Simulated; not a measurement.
**Preparing GaN (P6_3mc) as a host crystal**

Aim: the runs on the perfect crystal GaN (P6_3mc) that a defect calculation needs first.

Program: an electronic-structure code. Level of theory: plane-wave PAW DFT, r2SCAN; single point of the host's primitive cell on a dense mesh; PAW set soft_1, in the first sound run; inputs show where later runs differ. Results are calculated unless marked as measured.

### 1. Set-up

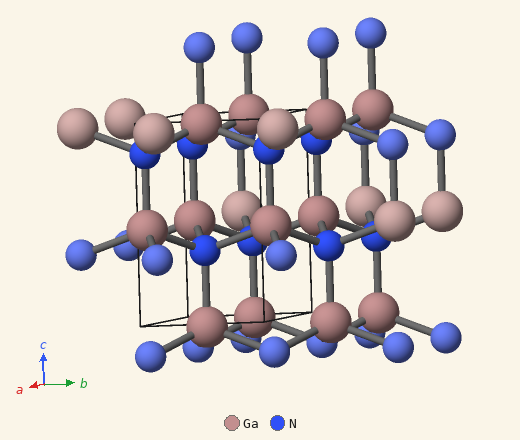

The starting structure, seen slightly off an axis (gallium pink, nitrogen blue). 2×2×1 cells are drawn. Some periodic images of atoms are drawn too.

### 2. Primitive cell on a dense mesh

A dense mesh gives the host's converged energy, against which the supercell's sampling is tested.

dense/input.yaml reads:

```yaml
crystal:
  lattice:
    - [3.2310216329, 0.0, 0.0]
    - [-1.6155108165, 2.7981468143, 0.0]
    - [0.0, 0.0, 5.2615890888]
  atoms:
    - { symbol: Ga, position: [0.6666666667, 0.3333333333, 0.4991062361] }
    - { symbol: Ga, position: [0.3333333333, 0.6666666667, 0.9991062361] }
    - { symbol: "N", position: [0.6666666667, 0.3333333333, 0.8758937639] }
    - { symbol: "N", position: [0.3333333333, 0.6666666667, 0.3758937639] }
basis:
  ecutwfc: 500
  xc_grid: 2
hamiltonian:
  xc: r2scan
  pseudopotentials: { kind: paw, paw: { folder: soft_1 } }
kpoints:
  mp_grid: { grid: [10, 10, 5] }
scf:
  occupations: { method: fermi_dirac, width: 0.01 }
  max_iter: 80
```

Run with:

```sh
dft run input.yaml --threads 8 --pin off --max-ram 15073MiB --backend cpu --events-out ev --progress --plain --runs-dir out
```

Numbers of over 12 decimals in the logs are rounded to 6 here.

What it wrote:

```text
Engine: dft, aarch64-unknown-linux-gnu
Pseudopotentials: kind: paw
Pseudopotential: Ga, paw, valence charge 13, recommended cutoff 500 eV (meta_gga), soft_1/Ga.paw
Pseudopotential: N, paw, valence charge 5, recommended cutoff 500 eV (meta_gga), soft_1/N.paw
Functional definition: r2SCAN
  parameter k0 = 0.174
  parameter k1 = 0.065
  parameter a1 = 4.9479
  exchange = r2scan_x(k0 = k0, k1 = k1, a1 = a1)
  correlation = r2scan_c
Crystal: 4 atoms, lattice volume = 47.569 Å³
Basis set: ecut = 500 eV, 1189 PW (Γ), exchange–correlation on 48×48×80 points (8 copies of the dense FFT grid, shifted against one another)
Bands: 22, of which v1, the nominal top of the filled ones, is band 18 counted from 1 (17 counted from 0)
Symmetry: 12 space group operations
Space group: P63mc (ITA 186), of the structure as read, at distance tolerance 3.6e-5 Å
k-points: 42 of 500 (time reversal used)
Non-local potential: Ga, projectors of the file, l = 0: 2, l = 1: 2, l = 2: 3, l = 3: 1
Non-local potential: N, projectors of the file, l = 0: 2, l = 1: 2, l = 2: 1
PAW form: soft (Blöchl's): semilocal exchange-correlation on the pseudo side does not see the compensation charge
PAW frozen core: Ga, regenerated for the run's functional (the file was generated under x = pbe(κ = 0.804, μ = 0.219515), c = pbe(β = 0.066725))
PAW frozen core: N, regenerated for the run's functional (the file was generated under x = pbe(κ = 0.804, μ = 0.219515), c = pbe(β = 0.066725))
PAW one-centre angular grid: Ga, 590 points (default); XC on 160 Gauss nodes
PAW one-centre angular grid: N, 302 points (default); XC on 160 Gauss nodes
Initial density: superposition of atomic densities (chi_scale 0.1, normalization cell, long waves kept (reshape's long-wave potential 0.00 eV rms))
Initial wavefunctions: pseudopotential atomic-orbital guess
Functional: x = r2scan, c = r2scan; τ floored in thin density (d = 2e-4 eV/Å³)
SCF iter   1: F=—  HF=-8353.619263 eV  |F-HF|=—  |Δ(HF+E_count)|=         —  Δρ=1.11e-1  dr2=4.64e0  dr2_τ=5.10e-1  ethr=3.10e-3  ⟨swp⟩=4.5  Hψ=3682  notcnv=0
preconditioner: auto → Resta (q_TF=auto, 2.604 Å⁻¹)  ε∞=4.4  [insulator: Δε(μ)=2.569 eV  Ē_g=17.571 eV  σ=0.010 eV  W_gap=1.00  n_scr=22 (ndim 8)  ℏωp=32.3 eV  f_vac=0.000  D(μ)=0.00/eV (n_scr^D=0)  ε∞_Penn≈4.4]
SCF iter   2: F=—  HF=-8352.662999 eV  |F-HF|=—  |Δ(HF+E_count)|=   9.56e-1  Δρ=5.03e-2  dr2=6.53e-1  dr2_τ=7.08e-2  ethr=3.10e-3  ⟨swp⟩=2.1  Hψ=2190  notcnv=0
SCF iter   3: F=—  HF=-8352.731645 eV  |F-HF|=—  |Δ(HF+E_count)|=   6.86e-2  Δρ=1.74e-2  dr2=1.13e-1  dr2_τ=8.17e-3  ethr=1.81e-3  ⟨swp⟩=2.0  Hψ=1092  notcnv=0
SCF iter   4: F=—  HF=-8352.724892 eV  |F-HF|=—  |Δ(HF+E_count)|=   6.75e-3  Δρ=3.42e-3  dr2=3.95e-3  dr2_τ=2.06e-4  ethr=3.13e-4  ⟨swp⟩=2.7  Hψ=1670  notcnv=0
SCF iter   5: F=—  HF=-8352.728175 eV  |F-HF|=—  |Δ(HF+E_count)|=   3.28e-3  Δρ=2.11e-3  dr2=1.37e-3  dr2_τ=4.57e-5  ethr=1.10e-5  ⟨swp⟩=2.5  Hψ=1862  notcnv=0
SCF iter   6: F=—  HF=-8352.726852 eV  |F-HF|=—  |Δ(HF+E_count)|=   1.32e-3  Δρ=3.70e-4  dr2=7.32e-5  dr2_τ=2.54e-6  ethr=3.82e-6  ⟨swp⟩=2.0  Hψ=1841  notcnv=0
SCF iter   7: F=—  HF=-8352.726883 eV  |F-HF|=—  |Δ(HF+E_count)|=   3.13e-5  Δρ=1.32e-4  dr2=9.28e-6  dr2_τ=3.69e-7  ethr=2.03e-7  ⟨swp⟩=2.0  Hψ=1682  notcnv=0
SCF iter   8: F=—  HF=-8352.726883 eV  |F-HF|=—  |Δ(HF+E_count)|=   5.81e-8  Δρ=2.23e-5  dr2=2.29e-7  dr2_τ=3.63e-9  ethr=2.58e-8  ⟨swp⟩=2.2  Hψ=1651  notcnv=0
SCF iter   9: F=-8352.726883 eV  HF=-8352.726883 eV  |F-HF|=6.95e-10  |Δ(HF+E_count)|=   8.22e-8  Δρ=5.01e-6  dr2=1.07e-8  dr2_τ=1.84e-10  ethr=2.78e-10  ⟨swp⟩=2.7  Hψ=1990  notcnv=0
SCF 1 converged in 9 iterations: F = -8352.726883 eV  dr2 = 1.07e-8
  greatest PAW one-centre occupation: 0.994 electrons in one spin orbital (limit 2), on the Ga atom at site 0 (counted from 0), in its partial waves of l = 2
SCF converged after 9 iterations
Free energy (F): -8352.726883 eV
Harris-Foulkes:  -8352.726883 eV  (|F-HF|=6.95e-10)
Internal energy: -8352.726883 eV  (E = F + TS)
E sigma→0 (E₀):  -8352.726883 eV
Fermi energy:    9.830842 eV
--- Per-component energies (eV) ---
  E_band       = -51.367539
  E_kinetic    = 477.429935
  E_local      = -2901.512635  (includes V_loc(G=0)·N_el)
  E_nonlocal   = -106.214493
  E_hartree    = 1823.185699
  E_xc         = -230.374293
  E_vxc        = -278.196033  (∫ρ·V_xc dr)
  E_paw        = -4282.833807  (= ΣΔE_a)
  E_vpaw       = -904.450780  (= ΣTr[D̂ρ^β])
  E_aug_tail   = 0.000024  (compensation charges beyond the density's cutoff)
  E_vtau       = 15.202982  (kinetic-family band-sum trace: ∫τ·v_τ [+ j·A + Jᵃ·Aᵃ] dr)
  E_ewald      = -3131.042052
  E_core_change = -1.365260  (= ΣΔE_core)
  E_smearing   = -0.000000  (= −TS)
  E_closure    = 0.000000  (closes the sum)
  Σ components = -8352.726883   (vs F -8352.726883, Δ=0.00e0)
```

Elapsed: 1.6 s, on 8 threads of Arm Neoverse V1, shared host; peak memory 0.45 GiB; 11 s of CPU time.

The column dr2 measures how far the density is from self-consistency, as an energy; F and HF (Harris–Foulkes) agree once it is small.

### 3. Self-consistent run

This step: plane-wave PAW DFT, r2SCAN; single point of the defect-free supercell, a test of its k-points; PAW set soft_1.

System of this step: GaN (P6_3mc). The cell holds 72 atoms: 36 Ga and 36 N. Cell: a = 9.693 Å, b = 9.693 Å, c = 10.523 Å, α = 90.0°, β = 90.0°, γ = 120.0°.

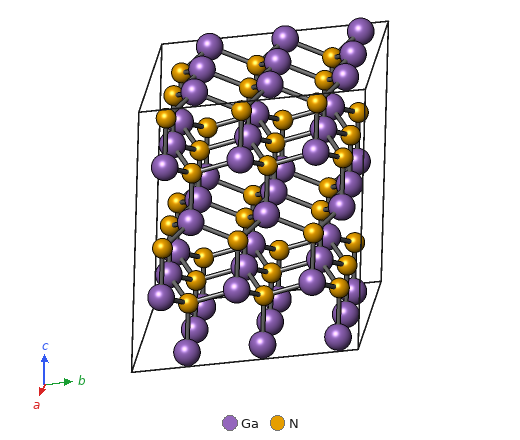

The cell of this step (gallium purple, nitrogen orange). Some periodic images of atoms are drawn too.

pristine.sampling/input.yaml reads:

```yaml
crystal:
  lattice:
    - [9.6930648988, 0.0, 0.0]
    - [-4.8465324494, 8.3944404429, 0.0]
    - [0.0, 0.0, 10.5231781777]
  atoms:
    - { symbol: Ga, position: [0.2222222222, 0.1111111111, 0.249553118] }
    - { symbol: Ga, position: [0.1111111111, 0.2222222222, 0.499553118] }
    - { symbol: "N", position: [0.2222222222, 0.1111111111, 0.437946882] }
    - { symbol: "N", position: [0.1111111111, 0.2222222222, 0.187946882] }
    - { symbol: Ga, position: [0.2222222222, 0.1111111111, 0.749553118] }
    - { symbol: Ga, position: [0.1111111111, 0.2222222222, 0.999553118] }
    - { symbol: "N", position: [0.2222222222, 0.1111111111, 0.937946882] }
    - { symbol: "N", position: [0.1111111111, 0.2222222222, 0.687946882] }
    - { symbol: Ga, position: [0.2222222222, 0.4444444444, 0.249553118] }
    - { symbol: Ga, position: [0.1111111111, 0.5555555556, 0.499553118] }
    - { symbol: "N", position: [0.2222222222, 0.4444444444, 0.437946882] }
    - { symbol: "N", position: [0.1111111111, 0.5555555556, 0.187946882] }
    - { symbol: Ga, position: [0.2222222222, 0.4444444444, 0.749553118] }
    - { symbol: Ga, position: [0.1111111111, 0.5555555556, 0.999553118] }
    - { symbol: "N", position: [0.2222222222, 0.4444444444, 0.937946882] }
    - { symbol: "N", position: [0.1111111111, 0.5555555556, 0.687946882] }
    - { symbol: Ga, position: [0.2222222222, 0.7777777778, 0.249553118] }
    - { symbol: Ga, position: [0.1111111111, 0.8888888889, 0.499553118] }
    - { symbol: "N", position: [0.2222222222, 0.7777777778, 0.437946882] }
    - { symbol: "N", position: [0.1111111111, 0.8888888889, 0.187946882] }
    - { symbol: Ga, position: [0.2222222222, 0.7777777778, 0.749553118] }
    - { symbol: Ga, position: [0.1111111111, 0.8888888889, 0.999553118] }
    - { symbol: "N", position: [0.2222222222, 0.7777777778, 0.937946882] }
    - { symbol: "N", position: [0.1111111111, 0.8888888889, 0.687946882] }
    - { symbol: Ga, position: [0.5555555556, 0.1111111111, 0.249553118] }
    - { symbol: Ga, position: [0.4444444444, 0.2222222222, 0.499553118] }
    - { symbol: "N", position: [0.5555555556, 0.1111111111, 0.437946882] }
    - { symbol: "N", position: [0.4444444444, 0.2222222222, 0.187946882] }
    - { symbol: Ga, position: [0.5555555556, 0.1111111111, 0.749553118] }
    - { symbol: Ga, position: [0.4444444444, 0.2222222222, 0.999553118] }
    - { symbol: "N", position: [0.5555555556, 0.1111111111, 0.937946882] }
    - { symbol: "N", position: [0.4444444444, 0.2222222222, 0.687946882] }
    - { symbol: Ga, position: [0.5555555556, 0.4444444444, 0.249553118] }
    - { symbol: Ga, position: [0.4444444444, 0.5555555556, 0.499553118] }
    - { symbol: "N", position: [0.5555555556, 0.4444444444, 0.437946882] }
    - { symbol: "N", position: [0.4444444444, 0.5555555556, 0.187946882] }
    - { symbol: Ga, position: [0.5555555556, 0.4444444444, 0.749553118] }
    - { symbol: Ga, position: [0.4444444444, 0.5555555556, 0.999553118] }
    - { symbol: "N", position: [0.5555555556, 0.4444444444, 0.937946882] }
    - { symbol: "N", position: [0.4444444444, 0.5555555556, 0.687946882] }
    - { symbol: Ga, position: [0.5555555556, 0.7777777778, 0.249553118] }
    - { symbol: Ga, position: [0.4444444444, 0.8888888889, 0.499553118] }
    - { symbol: "N", position: [0.5555555556, 0.7777777778, 0.437946882] }
    - { symbol: "N", position: [0.4444444444, 0.8888888889, 0.187946882] }
    - { symbol: Ga, position: [0.5555555556, 0.7777777778, 0.749553118] }
    - { symbol: Ga, position: [0.4444444444, 0.8888888889, 0.999553118] }
    - { symbol: "N", position: [0.5555555556, 0.7777777778, 0.937946882] }
    - { symbol: "N", position: [0.4444444444, 0.8888888889, 0.687946882] }
    - { symbol: Ga, position: [0.8888888889, 0.1111111111, 0.249553118] }
    - { symbol: Ga, position: [0.7777777778, 0.2222222222, 0.499553118] }
    - { symbol: "N", position: [0.8888888889, 0.1111111111, 0.437946882] }
    - { symbol: "N", position: [0.7777777778, 0.2222222222, 0.187946882] }
    - { symbol: Ga, position: [0.8888888889, 0.1111111111, 0.749553118] }
    - { symbol: Ga, position: [0.7777777778, 0.2222222222, 0.999553118] }
    - { symbol: "N", position: [0.8888888889, 0.1111111111, 0.937946882] }
    - { symbol: "N", position: [0.7777777778, 0.2222222222, 0.687946882] }
    - { symbol: Ga, position: [0.8888888889, 0.4444444444, 0.249553118] }
    - { symbol: Ga, position: [0.7777777778, 0.5555555556, 0.499553118] }
    - { symbol: "N", position: [0.8888888889, 0.4444444444, 0.437946882] }
    - { symbol: "N", position: [0.7777777778, 0.5555555556, 0.187946882] }
    - { symbol: Ga, position: [0.8888888889, 0.4444444444, 0.749553118] }
    - { symbol: Ga, position: [0.7777777778, 0.5555555556, 0.999553118] }
    - { symbol: "N", position: [0.8888888889, 0.4444444444, 0.937946882] }
    - { symbol: "N", position: [0.7777777778, 0.5555555556, 0.687946882] }
    - { symbol: Ga, position: [0.8888888889, 0.7777777778, 0.249553118] }
    - { symbol: Ga, position: [0.7777777778, 0.8888888889, 0.499553118] }
    - { symbol: "N", position: [0.8888888889, 0.7777777778, 0.437946882] }
    - { symbol: "N", position: [0.7777777778, 0.8888888889, 0.187946882] }
    - { symbol: Ga, position: [0.8888888889, 0.7777777778, 0.749553118] }
    - { symbol: Ga, position: [0.7777777778, 0.8888888889, 0.999553118] }
    - { symbol: "N", position: [0.8888888889, 0.7777777778, 0.937946882] }
    - { symbol: "N", position: [0.7777777778, 0.8888888889, 0.687946882] }
basis:
  ecutwfc: 500
  xc_grid: 2
hamiltonian:
  xc: r2scan
  pseudopotentials: { kind: paw, paw: { folder: soft_1 } }
kpoints:
  mp_grid: { grid: [1, 1, 1], shift: [0.25, 0.25, 0.25] }
scf:
  occupations: { method: fermi_dirac, width: 0.01 }
  max_iter: 80
```

What it wrote:

```text
[...]
Crystal: 72 atoms, lattice volume = 856.248 Å³
Basis set: ecut = 500 eV, 21801 PW (Γ), exchange–correlation on 144×144×160 points (8 copies of the dense FFT grid, shifted against one another)
Bands: 396, of which v1, the nominal top of the filled ones, is band 324 counted from 1 (323 counted from 0)
Symmetry: 36 space group operations
k-points: 1
[...]
SCF iter   1: F=—  HF=-150366.284469 eV  |F-HF|=—  |Δ(HF+E_count)|=         —  Δρ=1.10e-1  dr2=8.18e1  dr2_τ=8.98e0  ethr=3.10e-3  ⟨swp⟩=6.0  Hψ=1354  notcnv=0
[...]
SCF iter   3: F=—  HF=-150350.765012 eV  |F-HF|=—  |Δ(HF+E_count)|=    1.20e0  Δρ=1.72e-2  dr2=1.96e0  dr2_τ=1.43e-1  ethr=1.78e-3  ⟨swp⟩=2.0  Hψ=340  notcnv=0  defer=43
automatic band count: iteration 3 solves 375 bands in place of 396: the levels show a gap, and the empty bands left out lie too high to hold charge; the band table lists the bands solved (type scf.n_extra_bands for more)
SCF iter   4: F=—  HF=-150350.645591 eV  |F-HF|=—  |Δ(HF+E_count)|=   1.19e-1  Δρ=3.32e-3  dr2=6.68e-2  dr2_τ=3.06e-3  ethr=3.03e-4  ⟨swp⟩=2.0  Hψ=448  notcnv=0  defer=43
[...]
SCF iter   9: F=-150350.683969 eV  HF=-150350.683969 eV  |F-HF|=3.41e-8  |Δ(HF+E_count)|=   1.64e-6  Δρ=4.65e-6  dr2=1.65e-7  dr2_τ=2.62e-9  ethr=1.32e-10  ⟨swp⟩=3.0  Hψ=890  notcnv=0
SCF 1 converged in 9 iterations: F = -150350.683969 eV  dr2 = 1.65e-7
[...]
SCF converged after 9 iterations
Free energy (F): -150350.683969 eV
[...]
Internal energy: -150350.683969 eV  (E = F + TS)
E sigma→0 (E₀):  -150350.683969 eV
Fermi energy:    10.430450 eV
[...]
```

The job ended after 15 s (8 threads; peak memory 2.5 GiB; 1.9 min of CPU time).

This step gave:

- energy over dense mesh: -0.02222 eV/atom

(Continued in part 2 of 3.)

[Logs are printed without paths, hosts, clocks, repeated set-up lines and the standing remarks that a program may print on its own settings, such as how far it seeks lower states.]

[Hosts, paths, dates, database ids (printed as entryN), source tags and the programs' standing remarks are cut or masked in the printed files.]

[Runs of the host that timed out are not shown.]

[For some hosts the program warned that the k-mesh of the response run may be too coarse for force constants and the static dielectric constant; such warnings are not always shown.]

[The program warned that the k-mesh of a response run behind this text may be too coarse: force constants, and the static dielectric constant and all else formed from them, are not shown converged.]
